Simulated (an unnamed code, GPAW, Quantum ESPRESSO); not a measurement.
# Angle-resolved view of monolayer H-TaSe2, part 5 of 8

How far below the vacuum do the levels of monolayer H-TaSe2 lie, and where along the normal do they sit? The plain 1×1 cell leaves out the charge-density wave that the real sheet forms. Spin–orbit coupling is left out of the bands unless a step names it.

From the literature, measured:
- Band energy, second non-dispersive CDW state, below Fermi level: 0.9 eV (ARPES; MBE monolayer on bilayer graphene; Weak non-dispersive feature seen near graphene K point, overlapping graphene pi bands; charge-density-wave phase on a substrate.). “Controlling structure and interfacial interaction of monolayer TaSe2 on bilayer graphene”, 2024, arxiv:2407.19207.
- Band energy, upper non-dispersive band, below Fermi level: 0.3 eV (ARPES; MBE-grown monolayer on bilayer graphene; 10 K; Weak non-dispersive state, seen in the graphene K-point spectrum and overlapping graphene pi bands; charge density wave phase). “Controlling structure and interfacial interaction of monolayer TaSe2 on bilayer graphene”, 2024, pmc:11018566.

unnamed code, Quantum ESPRESSO 7.5 and GPAW 26.7.0; DFT, LDA, plane-wave PAW, default files, scalar-relativistic (the session's first sound run).

So far, work function, upper face (eV): step 3 (relaxation) 5.52; step 4 (bands by layer) 5.62.

## 6. Quantum ESPRESSO: planar potential

Level of this step: DFT, LDA, plane waves, ultrasoft GBRV pseudopotentials, scalar-relativistic (Quantum ESPRESSO).

pp.x writes the bare plus Hartree potential and average.x takes its planar mean, whose flat part in the vacuum is the vacuum level.

pp.in reads:

```
&inputpp
  prefix = 'pes'
  outdir = './tmp'
  filplot = 'v.dat'
  plot_num = 11
/
```

average.in reads:

```
1
v.dat
1.0
400
3
3.779
```

The run is started by

```sh
OMP_NUM_THREADS=1 pp.x -in pp.in > pp.out
OMP_NUM_THREADS=1 average.x < average.in > average.out
```

The program printed:

```text
[banner, memory and clock lines left out]
Program POST-PROC v.7.5 starts

          URL

     ./tmp/pes.save/

     IMPORTANT: XC functional enforced from input :
     Exchange-correlation= PZ
                           (   1   1   0   0   0   0   0)
     Any further DFT definition will be discarded
     Please, verify this is what you really want

     G-vector sticks info

     negative rho (up, down):  4.820E-02 4.820E-02

     Adding external electric field

     Computed dipole along edir(3) :
        Dipole                0.0000 Ry au,          0.0000 Debye
        Dipole field          0.0000 Ry au,

        Potential amp.       -0.0000 Ry
        Total length         33.4651 bohr

     Adding external electric field

     Computed dipole along edir(3) :
        Dipole                0.0000 Ry au,          0.0000 Debye
        Dipole field          0.0000 Ry au,

        Potential amp.       -0.0000 Ry
        Total length         33.4651 bohr

     Calling punch_plot, plot_num =  11

     Adding external electric field

     Computed dipole along edir(3) :
        Dipole                0.0000 Ry au,          0.0000 Debye
        Dipole field          0.0000 Ry au,

        Potential amp.       -0.0000 Ry
        Total length         33.4651 bohr

     Writing data to file  v.dat
     Message from routine chdens:
     namelist plot not found or invalid, exiting

Note: The following floating-point exceptions are signalling: IEEE_DENORMAL
```

Numbers from this step:

```
work function, upper face : 5.629 eV
work function, lower face : 5.629 eV
```

From the Fermi level. Planar mean, electrostatic potential against z:

```csv
z (Å),"planar mean, electrostatic potential (eV)"
0,5.63
1,5.63
2,5.63
3,5.63
4,5.63
5,5.61
6,5.24
7,-2.50
8,-10.5
9,-6.02
10,-5.06
11,-15.1
12,3.48
13,5.53
14,5.62
15,5.63
16,5.63
17,5.63
18,5.63
```

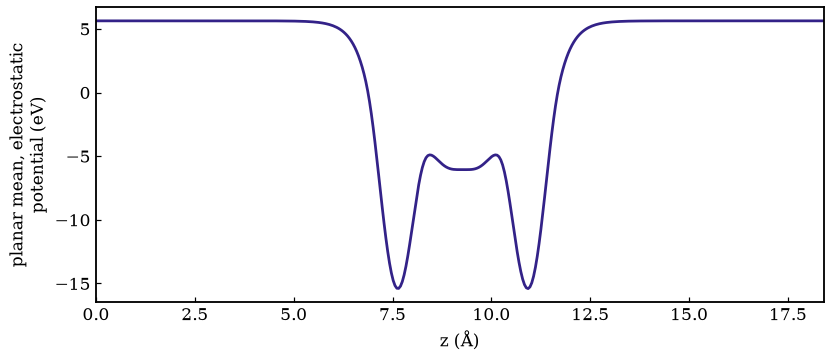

Planar mean, electrostatic potential, plotted against z.

## 7. Projected DOS and spectra

projwfc.x splits the states by atom and shell, which the spectra need, since each shell has its own cross section.

projwfc.in reads:

```
&projwfc
  prefix = 'pes'
  outdir = './tmp'
  filpdos = 'pes'
  ngauss = 0
  degauss = 0.00882
  DeltaE = 0.05
  Emin = -30.3
  Emax = 11.7
/
```

The run is started by

```sh
OMP_NUM_THREADS=1 mpirun -n 8 projwfc.x -in projwfc.in > projwfc.out
```

The program printed:

```text
[banner, memory and clock lines left out]
Program PROJWFC v.7.5 starts

          URL

     ./tmp/pes.save/

     IMPORTANT: XC functional enforced from input :
     Exchange-correlation= PZ
                           (   1   1   0   0   0   0   0)
     Any further DFT definition will be discarded
     Please, verify this is what you really want

     negative rho (up, down):  4.820E-02 4.820E-02

     Adding external electric field

     Computed dipole along edir(3) :
        Dipole                0.0000 Ry au,          0.0000 Debye
        Dipole field          0.0000 Ry au,

        Potential amp.       -0.0000 Ry
        Total length         33.4651 bohr

     Adding external electric field

     Computed dipole along edir(3) :
        Dipole                0.0000 Ry au,          0.0000 Debye
        Dipole field          0.0000 Ry au,

        Potential amp.       -0.0000 Ry
        Total length         33.4651 bohr

     Gaussian broadening (read from input): ngauss,degauss=   0    0.008820

     Calling projwave ....
     one sub-group per band group will be used

     linear algebra parallelized on   4 procs

  Problem Sizes
  natomwfc =           21
  nx       =           11
  nbnd     =           21
  nkstot   =          148
  npwx     =          673
  nkb      =           61

     Atomic states used for projection
     (read from pseudopotential files):

     state #   1: atom   1 (Se ), wfc  1 (l=0 m= 1)
     state #   2: atom   1 (Se ), wfc  2 (l=1 m= 1)
     state #   3: atom   1 (Se ), wfc  2 (l=1 m= 2)
     state #   4: atom   1 (Se ), wfc  2 (l=1 m= 3)
     state #   5: atom   2 (Ta ), wfc  1 (l=0 m= 1)
     state #   6: atom   2 (Ta ), wfc  2 (l=1 m= 1)
     state #   7: atom   2 (Ta ), wfc  2 (l=1 m= 2)
     state #   8: atom   2 (Ta ), wfc  2 (l=1 m= 3)
     state #   9: atom   2 (Ta ), wfc  3 (l=2 m= 1)
     state #  10: atom   2 (Ta ), wfc  3 (l=2 m= 2)
     state #  11: atom   2 (Ta ), wfc  3 (l=2 m= 3)
     state #  12: atom   2 (Ta ), wfc  3 (l=2 m= 4)
     state #  13: atom   2 (Ta ), wfc  3 (l=2 m= 5)
     state #  14: atom   2 (Ta ), wfc  4 (l=0 m= 1)
     state #  15: atom   2 (Ta ), wfc  5 (l=1 m= 1)
     state #  16: atom   2 (Ta ), wfc  5 (l=1 m= 2)
     state #  17: atom   2 (Ta ), wfc  5 (l=1 m= 3)
     state #  18: atom   3 (Se ), wfc  1 (l=0 m= 1)
     state #  19: atom   3 (Se ), wfc  2 (l=1 m= 1)
     state #  20: atom   3 (Se ), wfc  2 (l=1 m= 2)
     state #  21: atom   3 (Se ), wfc  2 (l=1 m= 3)

 k =   0.0000000000  0.0000000000  0.0000000000
==== e(   1) =   -68.12046 eV ====
     psi = 0.973*[#   5]+0.008*[#   2]+0.008*[#  19]+0.006*[#  14]+0.003*[#   9]
          +0.001*[#   1]+0.001*[#  18]
    |psi|^2 = 1.000
==== e(   2) =   -34.65595 eV ====
     psi = 0.977*[#   6]+0.008*[#  15]+0.004*[#   2]+0.004*[#  19]+0.003*[#   1]
          +0.003*[#  18]
    |psi|^2 = 1.000
==== e(   3) =   -34.52214 eV ====
     psi = 0.975*[#   8]+0.019*[#  17]+0.004*[#   7]+0.001*[#   4]+0.001*[#  21]

    |psi|^2 = 1.000
==== e(   4) =   -34.52214 eV ====
     psi = 0.975*[#   7]+0.019*[#  16]+0.004*[#   8]+0.001*[#   3]+0.001*[#  20]

    |psi|^2 = 1.000
==== e(   5) =   -14.61614 eV ====
     psi = 0.374*[#  14]+0.300*[#   1]+0.300*[#  18]+0.010*[#   5]+0.007*[#   2]
          +0.007*[#  19]+0.001*[#   9]
    |psi|^2 = 0.999
==== e(   6) =   -13.30953 eV ====
     psi = 0.401*[#  15]+0.291*[#   1]+0.291*[#  18]+0.015*[#   6]
    |psi|^2 = 0.999
==== e(   7) =    -5.96712 eV ====
     psi = 0.274*[#   9]+0.267*[#   2]+0.267*[#  19]+0.067*[#  14]+0.049*[#   1]
          +0.049*[#  18]+0.016*[#   5]
    |psi|^2 = 0.989
==== e(   8) =    -2.15211 eV ====
     psi = 0.587*[#  13]+0.174*[#   3]+0.174*[#  20]+0.034*[#  12]+0.010*[#   4]
          +0.010*[#  21]+0.004*[#  16]
    |psi|^2 = 0.994
==== e(   9) =    -2.15211 eV ====
     psi = 0.587*[#  12]+0.174*[#   4]+0.174*[#  21]+0.034*[#  13]+0.010*[#   3]
          +0.010*[#  20]+0.004*[#  17]
    |psi|^2 = 0.994
==== e(  10) =    -1.98569 eV ====
     psi = 0.489*[#   2]+0.489*[#  19]+0.008*[#  15]+0.007*[#   6]
    |psi|^2 = 0.994
==== e(  11) =    -0.98530 eV ====
     psi = 0.299*[#  11]+0.181*[#  10]+0.159*[#   4]+0.159*[#  21]+0.096*[#   3]
          +0.096*[#  20]
    |psi|^2 = 0.992
==== e(  12) =    -0.98530 eV ====
     psi = 0.299*[#  10]+0.181*[#  11]+0.159*[#   3]+0.159*[#  20]+0.096*[#   4]
          +0.096*[#  21]
    |psi|^2 = 0.992
==== e(  13) =     0.29935 eV ====
     psi = 0.645*[#   9]+0.151*[#   2]+0.151*[#  19]+0.006*[#   1]+0.006*[#  18]

    |psi|^2 = 0.960
==== e(  14) =     3.22655 eV ====
     psi = 0.467*[#  11]+0.223*[#   4]+0.223*[#  21]+0.028*[#  10]+0.013*[#   3]
          +0.013*[#  20]
    |psi|^2 = 0.968
==== e(  15) =     3.22655 eV ====
     psi = 0.467*[#  10]+0.223*[#   3]+0.223*[#  20]+0.028*[#  11]+0.013*[#   4]
          +0.013*[#  21]
    |psi|^2 = 0.968
==== e(  16) =     3.35155 eV ====
     psi = 0.276*[#  13]+0.228*[#  20]+0.228*[#   3]+0.087*[#  12]+0.072*[#   4]
          +0.072*[#  21]+0.018*[#  16]+0.006*[#  17]
    |psi|^2 = 0.989
[...]
psi = 0.276*[#  12]+0.228*[#  21]+0.228*[#   4]+0.087*[#  13]+0.072*[#   3]
          +0.072*[#  20]+0.018*[#  17]+0.006*[#  16]
[...]
psi = 0.399*[#  14]+0.105*[#   1]+0.105*[#  18]+0.041*[#   2]+0.041*[#  19]
          +0.037*[#   9]
[...]
psi = 0.079*[#  15]+0.025*[#  18]+0.025*[#   1]
[...]
+0.002*[#  19]
[...]
k =   0.0000000000  0.0962250449  0.0000000000
[...]
+0.002*[#  14]
[...]
+0.003*[#  18]
[...]
psi = 0.978*[#   7]+0.019*[#  16]+0.001*[#   3]+0.001*[#  20]
[...]
+0.006*[#   2]+0.006*[#  19]+0.002*[#   4]+0.002*[#  21]+0.002*[#  12]
          +0.001*[#   9]
[...]
+0.048*[#  18]+0.015*[#   5]+0.003*[#  17]+0.002*[#  12]+0.001*[#   8]

[...]
+0.008*[#  18]+0.005*[#  17]+0.002*[#   9]
[...]
+0.016*[#  15]+0.004*[#   6]
[...]
psi = 0.594*[#  13]+0.195*[#   3]+0.195*[#  20]+0.010*[#  16]
[...]
psi = 0.479*[#  10]+0.257*[#   3]+0.257*[#  20]
[...]
+0.004*[#  15]+0.003*[#   6]+0.001*[#   1]+0.001*[#  18]
[...]
+0.007*[#   1]+0.007*[#  18]+0.005*[#   4]+0.005*[#  21]
[...]
+0.020*[#  19]+0.016*[#   1]+0.016*[#  18]+0.006*[#   9]+0.001*[#  17]

[...]
+0.019*[#  15]+0.004*[#   2]+0.004*[#  19]
[...]
+0.002*[#  12]+0.002*[#   2]+0.002*[#  19]
[...]
+0.001*[#   2]+0.001*[#  19]
[...]
psi = 0.978*[#   7]+0.015*[#  16]+0.003*[#   3]+0.003*[#  20]
[...]
+0.037*[#  19]+0.011*[#   1]+0.011*[#  18]+0.004*[#   6]
[...]
psi = 0.471*[#  10]+0.262*[#   3]+0.262*[#  20]
[...]
+0.018*[#   1]+0.018*[#  18]+0.008*[#  15]+0.006*[#   6]
[...]
psi = 0.764*[#  13]+0.107*[#   3]+0.107*[#  20]+0.004*[#  16]
[...]
+0.060*[#  18]+0.027*[#   4]+0.027*[#  21]
[...]
psi = 0.511*[#  10]+0.235*[#   3]+0.235*[#  20]
[...]
k =   0.0000000000  0.4811252243  0.0000000000
[...]
+0.004*[#  12]+0.001*[#   2]+0.001*[#  19]
[...]
psi = 0.978*[#   7]+0.014*[#  16]+0.004*[#   3]+0.004*[#  20]
[...]
+0.017*[#  19]+0.013*[#   1]+0.013*[#  18]+0.006*[#   6]
[...]
psi = 0.470*[#  10]+0.263*[#   3]+0.263*[#  20]
[...]
+0.020*[#   1]+0.020*[#  18]+0.008*[#  15]+0.004*[#   6]
[...]
psi = 0.901*[#  13]+0.043*[#   3]+0.043*[#  20]+0.003*[#  16]
[...]
psi = 0.509*[#  10]+0.234*[#   3]+0.234*[#  20]
[...]
psi = 0.022*[#  15]+0.005*[#   4]+0.005*[#  21]+0.002*[#  11]
[...]
k =   0.0000000000 -0.5773502691  0.0000000000
[...]
psi = 0.978*[#   6]+0.008*[#   4]+0.008*[#  21]+0.004*[#  15]
[...]
psi = 0.979*[#   7]+0.014*[#  16]+0.004*[#   3]+0.004*[#  20]
[...]
psi = 0.397*[#   1]+0.397*[#  18]+0.182*[#  11]+0.022*[#  15]
[...]
+0.013*[#  19]+0.013*[#   1]+0.013*[#  18]+0.007*[#   6]
[...]
psi = 0.469*[#  10]+0.263*[#   3]+0.263*[#  20]
[...]
+0.021*[#   1]+0.021*[#  18]+0.007*[#  15]+0.003*[#   6]
[...]
psi = 0.955*[#  13]+0.018*[#   3]+0.018*[#  20]+0.002*[#  16]
[...]
+0.003*[#   1]+0.003*[#   2]+0.003*[#  18]+0.003*[#  19]
[...]
psi = 0.507*[#  10]+0.234*[#   3]+0.234*[#  20]
[...]
+0.047*[#  12]+0.033*[#  14]+0.003*[#   4]+0.003*[#  21]
[...]
+0.015*[#   4]+0.003*[#   1]+0.003*[#  18]+0.002*[#   6]
[...]
k =   0.0833333333  0.0481125224  0.0000000000
[...]
k =   0.0833333333  0.1443375673  0.0000000000
[...]
k =   0.0833333333  0.2405626121  0.0000000000
[...]
k =   0.0833333333  0.3367876570  0.0000000000
[...]
k =   0.0833333333  0.4330127019  0.0000000000
[...]
k =   0.0833333333  0.5292377467  0.0000000000
[...]
psi = 0.978*[#   6]+0.007*[#   4]+0.007*[#  21]+0.004*[#  15]
[...]
k =   0.0833333333 -0.5292377467  0.0000000000
[...]
psi = 0.978*[#   6]+0.007*[#   4]+0.007*[#  21]+0.004*[#  15]
[...]
k =   0.0833333333 -0.4330127018  0.0000000000
[...]
k =   0.0833333333 -0.3367876570  0.0000000000
[...]
k =   0.0833333333 -0.2405626121  0.0000000000
[...]
k =   0.0833333333 -0.1443375673  0.0000000000
[...]
k =   0.0833333333 -0.0481125224  0.0000000000
[...]
k =   0.1666666667  0.0962250449  0.0000000000
[...]
k =   0.1666666667  0.1924500897  0.0000000000
[...]
+0.063*[#   3]+0.063*[
[... cut ...]
[...]
k =   0.4166666667  0.3367876571  0.0000000000
[...]
+0.006*[#  21]+0.005*[#  17]+0.003*[#   1]+0.003*[#  18]
[...]
+0.007*[#  21]+0.004*[#   9]+0.001*[#   3]+0.001*[#  20]
[...]
+0.007*[#   3]+0.007*[#  20]+0.002*[#   1]+0.002*[#  18]
[...]
k =   0.4166666667  0.4330127019  0.0000000000
[...]
+0.002*[#   4]+0.002*[#  21]+0.002*[#  13]
[...]
+0.002*[#   1]+0.002*[#  18]+0.002*[#  17]+0.002*[#  12]
[...]
+0.003*[#  21]+0.002*[#  16]+0.001*[#   3]+0.001*[#  20]
[...]
+0.014*[#  14]+0.013*[#  17]+0.001*[#   7]
[...]
+0.005*[#  17]+0.003*[#  16]
[...]
+0.007*[#  18]+0.006*[#   4]+0.006*[#  21]+0.004*[#  17]
[...]
+0.066*[#  20]+0.005*[#  15]+0.002*[#   1]+0.002*[#  18]
[...]
+0.005*[#   9]+0.002*[#   2]+0.002*[#  19]
[...]
k =   0.4166666667  0.5292377468  0.0000000000
[...]
+0.003*[#   4]+0.003*[#  21]
[...]
+0.003*[#  16]+0.002*[#   1]+0.002*[#  18]
[...]
+0.003*[#   8]
[...]
+0.002*[#  19]+0.001*[#   7]
[...]
+0.001*[#   7]
[...]
+0.001*[#   8]
[...]
+0.002*[#   1]+0.002*[#  18]
[...]
+0.010*[#  15]+0.002*[#   6]
[...]
+0.006*[#   2]+0.006*[#  19]
[...]
+0.005*[#  21]+0.001*[#  17]+0.001*[#   5]
[...]
+0.001*[#  15]
[...]
+0.014*[#  16]+0.013*[#   9]+0.009*[#   1]+0.009*[#  18]+0.005*[#   3]
          +0.005*[#  20]+0.001*[#   4]+0.001*[#  21]
[...]
+0.054*[#  18]+0.010*[#   4]+0.010*[#  21]+0.003*[#  15]+0.002*[#   3]
          +0.002*[#  20]
[...]
+0.034*[#  21]+0.031*[#  17]+0.023*[#   9]+0.015*[#  16]+0.011*[#   5]
          +0.007*[#   2]+0.007*[#  19]+0.003*[#  12]
[...]
+0.029*[#  21]+0.015*[#  12]+0.012*[#   2]+0.012*[#  19]+0.007*[#   3]
          +0.007*[#  20]+0.006*[#   9]+0.005*[#   1]+0.005*[#  18]+0.004*[#   5]
          +0.001*[#   8]
[...]
psi = 0.018*[#  15]+0.015*[#  11]+0.010*[#  10]+0.004*[#   2]+0.004*[#  19]
          +0.001*[#   1]+0.001*[#  18]
    |psi|^2 = 0.057
==== e(  21) =     8.74855 eV ====
     psi = 0.184*[#  16]+0.091*[#  17]+0.037*[#  14]+0.023*[#   1]+0.023*[#  18]
          +0.014*[#  12]+0.012*[#   2]+0.012*[#  19]+0.009*[#   3]+0.009*[#  20]
          +0.004*[#  13]+0.004*[#   9]+0.001*[#   4]+0.001*[#  21]
    |psi|^2 = 0.425

 k =   0.4166666667  0.6254627916  0.0000000000
==== e(   1) =   -68.10706 eV ====
     psi = 0.970*[#   5]+0.011*[#  14]+0.004*[#   3]+0.004*[#  16]+0.004*[#  20]
          +0.003*[#   4]+0.003*[#  21]
    |psi|^2 = 1.000
==== e(   2) =   -34.75242 eV ====
     psi = 0.859*[#   7]+0.115*[#   8]+0.006*[#   2]+0.006*[#  19]+0.003*[#  12]
          +0.003*[#  16]+0.002*[#   1]+0.002*[#  18]
    |psi|^2 = 1.000
==== e(   3) =   -34.66682 eV ====
     psi = 0.863*[#   8]+0.117*[#   7]+0.005*[#  13]+0.002*[#   4]+0.002*[#  21]
          +0.002*[#   3]+0.002*[#  17]+0.002*[#  20]+0.001*[#   2]+0.001*[#  19]

    |psi|^2 = 1.000
==== e(   4) =   -34.59240 eV ====
     psi = 0.975*[#   6]+0.007*[#  15]+0.006*[#   3]+0.006*[#  20]+0.003*[#   4]
          +0.003*[#  21]
    |psi|^2 = 1.000
==== e(   5) =   -12.60477 eV ====
     psi = 0.361*[#   1]+0.361*[#  18]+0.126*[#  16]+0.047*[#  13]+0.046*[#  17]
          +0.028*[#  12]+0.008*[#   7]+0.008*[#  14]+0.004*[#   2]+0.004*[#  19]
          +0.003*[#   8]
    |psi|^2 = 1.000
==== e(   6) =   -12.45337 eV ====
     psi = 0.405*[#   1]+0.404*[#  18]+0.121*[#  10]+0.058*[#  11]+0.009*[#  15]

    |psi|^2 = 1.000
==== e(   7) =    -5.31627 eV ====
```

Numbers from this step:

* share of occupied states in no projected shell: 0.0052 of the occupied states in the window
* DOS at the Fermi level: 2.635 states/eV/cell

This run's widths, added to any smearing of the DOS itself: Gaussian 0.2 eV, Lorentzian 0.05 eV plus 0.08 an eV of depth. The intensity by binding energy, zero at the Fermi level; values in % of the maximum within 13 eV:

```csv
binding energy (eV),21.2 eV,150 eV,1253.6 eV,1486.7 eV,8047.8 eV
-1,1.18,1.15,1.22,1.23,1.29
0,50.8,24.3,42.3,43.3,41.8
1,49.1,54.1,50.4,50.2,45.3
2,52.0,43.8,49.2,49.5,46.1
3,47.4,44.9,46.9,47.1,45.3
4,47.8,51.4,50.7,50.9,53.4
5,39.5,39.2,40.4,40.7,42.2
6,8.14,9.06,8.86,8.91,9.80
7,1.73,2.54,2.31,2.34,3.03
8,0.835,2.02,1.64,1.68,2.64
9,0.507,2.43,1.81,1.86,3.41
10,0.345,4.05,2.84,2.94,5.88
11,0.251,10.0,6.85,7.11,14.8
12,-,46.7,31.7,33.0,69.5
13,-,48.7,32.1,33.4,72.6
14,-,18.3,11.9,12.4,27.6
15,-,5.99,3.92,4.08,8.99
16,-,2.65,1.76,1.83,3.94
```

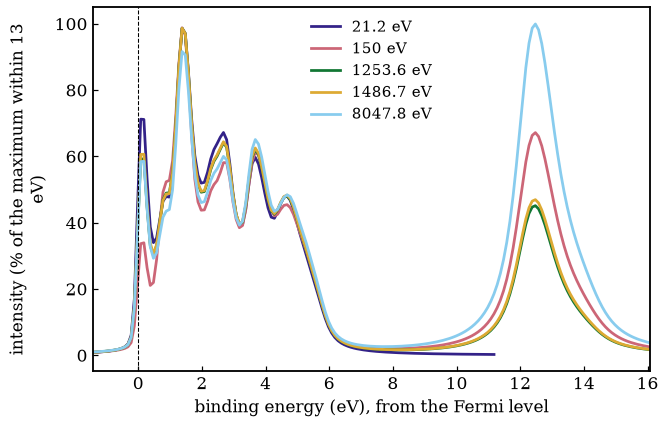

Intensity, plotted against binding energy.

Spectra as before, but with a recipe of its own (widths, and in some runs the light), which changes peak heights and what is resolved: Gaussian 0.2 eV, Lorentzian 0.05 eV plus 0.08 times the binding energy, unpolarised light, analyser at 54.7°, emission 0° from the normal, Fermi edge at 20 K; some photon energies differ too.

[end of part 5 of 8]

[Logs are printed without paths, hosts, clocks, repeated set-up lines and the standing remarks that a program may print on its own settings, such as how far it seeks lower states.]

[Hosts, paths, dates, database ids (printed as entryN), source tags and the programs' standing remarks are cut or masked in the printed files.]

[Maps of the electrostatic potential energy from the unnamed code leave out the sawtooth potential of an applied field or a dipole correction, so their vacuum need not be flat; work functions include it.]
